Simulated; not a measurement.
# Phonon dispersion of TlBr

TlBr (space group Pm3̄m, No. 221); a = 4.053 Å. The phonons were computed with PBE by density-functional perturbation theory on 4 × 4 × 4 wavevectors (a plane-wave cutoff of 420 eV and 8 × 8 × 8 k-points), at the computed lattice constants.

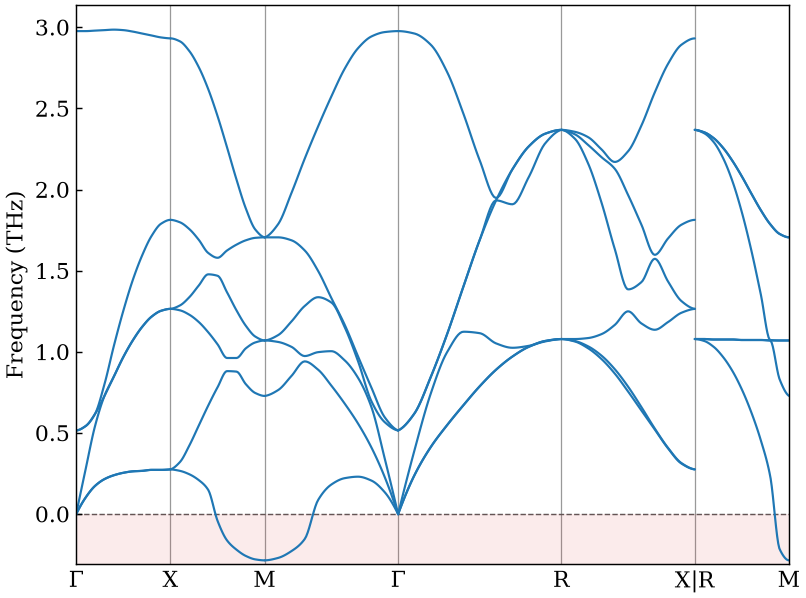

What lies below zero in the plot are imaginary frequencies. One branch dips below zero; the softest mode has 0.28i THz, at M. A static lattice of this kind isn't a minimum of the energy with PBE: displacing the atoms along the softest mode lowers it. In it Tl has 100 % of the kinetic energy. So small an imaginary frequency can change sign with the volume or the settings. Vibrations at finite temperature, which this calculation leaves out, can still hold such a structure together.

The lowest polar modes of TlBr at the zone centre depend strongly on volume, functional and k-points, so their values here are no measure of the real ones.

Run time: 4.4 min on 2 threads of Arm Neoverse V1, shared host (DFPT phonons, PBE, TlBr, 2 atoms, k-mesh 8×8×8, cutoff 420 eV, q-mesh 4×4×4).
